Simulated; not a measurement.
The compound is Li2CrCl4 (C2/m).

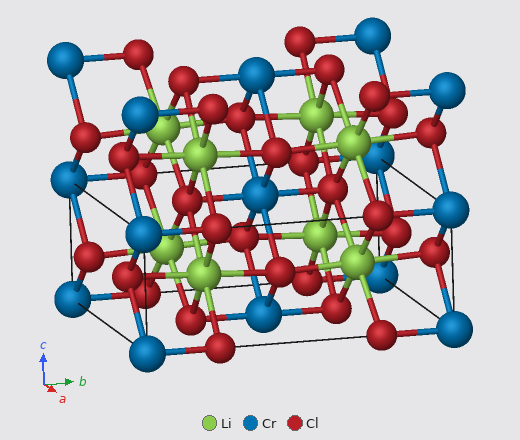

The structure (lithium green, chromium blue, chlorine red). 1×1×2 conventional cells are drawn. Some periodic images of atoms are drawn too.

```xyz
7
Lattice="2.6097 5.0772 2.6840 2.6097 -5.0772 2.6840 2.4579 0.0000 -2.8952" Properties=species:S:1:pos:R:3 pbc="T T T"
Li    2.5338   -2.5386   -0.1056
Li    2.5338    2.5386   -0.1056
Cr    0.0000    0.0000    0.0000
Cl    2.4030    0.0000   -0.0463
Cl    2.6097   -2.6730    2.6840
Cl    5.2742    0.0000    2.5191
Cl    2.6097    2.6730    2.6840
```

The cell and positions are those that the Materials Project relaxed with its own functionals (PBE, PBE+U or r2SCAN), kept fixed. The program's search for lower electronic states was switched off, so nothing shows that the state found is the lowest. PAW set soft_2, made with PBE.

A constrained-RPA run (non-magnetic LDA; Cr d, bands v2 to c3, 2×2×4 mesh, medium accuracy) builds 5 functions on bands 1.9 eV wide, with 4.0 electrons in the window. The bare on-site interaction is 17.2 eV and the bare J 0.56 eV.

Estimate U, U′ and J.

On the Cr d shell, U = 4.57 eV (27 % of the bare value), U′ = 3.65 eV, J = 0.45 eV.

The parent state is non-magnetic and the interaction static (zero frequency); U depends on the window and the orbitals, so it belongs to this model alone. Coarse meshes can leave U off its limit, most where the target bands are metallic.

The run (SCF and constrained RPA, LDA, Li2CrCl4, 7 atoms, k-mesh 4×4×6, cutoff 420 eV, screening k-mesh 2×2×4) took 92 s on 4 threads of Arm Neoverse V2, shared host.

[Paths, hosts, dates, memory and timing lines, banners, echoed tables and standing remarks are left out of the program output.]

[Logs are printed without paths, hosts, clocks, repeated set-up lines and the standing remarks that a program may print on its own settings, such as how far it seeks lower states.]

[Runs of the session that timed out or met a known fault of the program may be left out.]

[Hosts, paths, dates, database ids (printed as entryN), source tags and the programs' standing remarks are cut or masked in the printed files.]
